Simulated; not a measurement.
# Charge states of V_Mg in Li₆MgBr₈

A Mg vacancy (V_Mg) in Li₆MgBr₈ (Fm3̄m), in a supercell of 60 atoms, by r²SCAN, at geometries from PBEsol. Formation energies are given with chemical potentials of the pure elements. For Mg this is the Mg-rich limit, where the defect costs the most; other conditions shift all charge states alike. Each straight piece belongs to one charge state, whose charge is the slope; dots mark the transition levels.

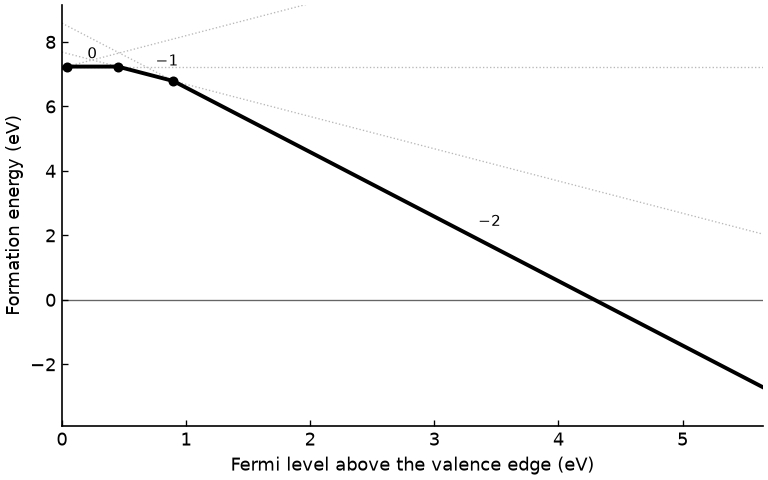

**Which charge state is the lowest with the Fermi level 1.1 eV above the valence edge, and what does the defect cost there?** −2, at 6.38 eV.

**Where is the level ε(+1/0)?** 0.04 eV above the valence edge, which is 5.61 eV below the conduction edge.

**Does it act as a donor or an acceptor when the Fermi level is in the middle of the gap?** As an acceptor: it is negatively charged.

Levels within about 0.2 eV of a band edge can't be told from shallow ones in a cell of 60 atoms. Where a line runs below zero the crystal would take up the defect until the Fermi level has moved. Charge states from +1 to −2 were run. Charged states carry corrections for the periodic images and the potential's zero, of up to 1.06 eV. The gap is 5.65 eV in r²SCAN, as a rule still less than the measured one. Whether Li₆MgBr₈ takes this structure at room conditions isn't tested here.

Values given without a source come from calculations.

Measured cost of this study's runs, whether or not they are used above, all on 4 threads of Intel Xeon 6975P-C (Granite Rapids), shared host:

| run | level | formula | atoms | charge | k-mesh | cutoff | runs | wall time |
| --- | --- | --- | --- | --- | --- | --- | --- | --- |
| SCF | r2SCAN | Li24Mg3Br32 | 59 | -2 | 1×1×1 | 500 eV | 1 | 16 s |
| SCF | r2SCAN, spin-polarised | Li24Mg3Br32 | 59 | -1 | 1×1×1 | 500 eV | 1 | 67 s |
| SCF | r2SCAN | Li24Mg3Br32 | 59 | 0 | 1×1×1 | 500 eV | 1 | 36 s |
| SCF | r2SCAN, spin-polarised | Li24Mg3Br32 | 59 | 0 | 1×1×1 | 500 eV | 1 | 62 s |
| SCF | r2SCAN, spin-polarised | Li24Mg3Br32 | 59 | +1 | 1×1×1 | 500 eV | 2 | 68 to 85 s each |
| SCF | r2SCAN | Li6MgBr8 | 60 | 0 | 1×1×1 | 500 eV | 1 | 12 s |
| SCF and bands | r2SCAN | Li6MgBr8 | 15 | 0 | 5×5×5 | 500 eV | 1 | 18 s |
| place-levels (post-processing) | r2SCAN | Li24Mg3Br32 | 59 | 0 | – | – | 1 | 0.35 s |

Each time is that of one step. Some steps read the files of earlier runs, which need not all be listed here.
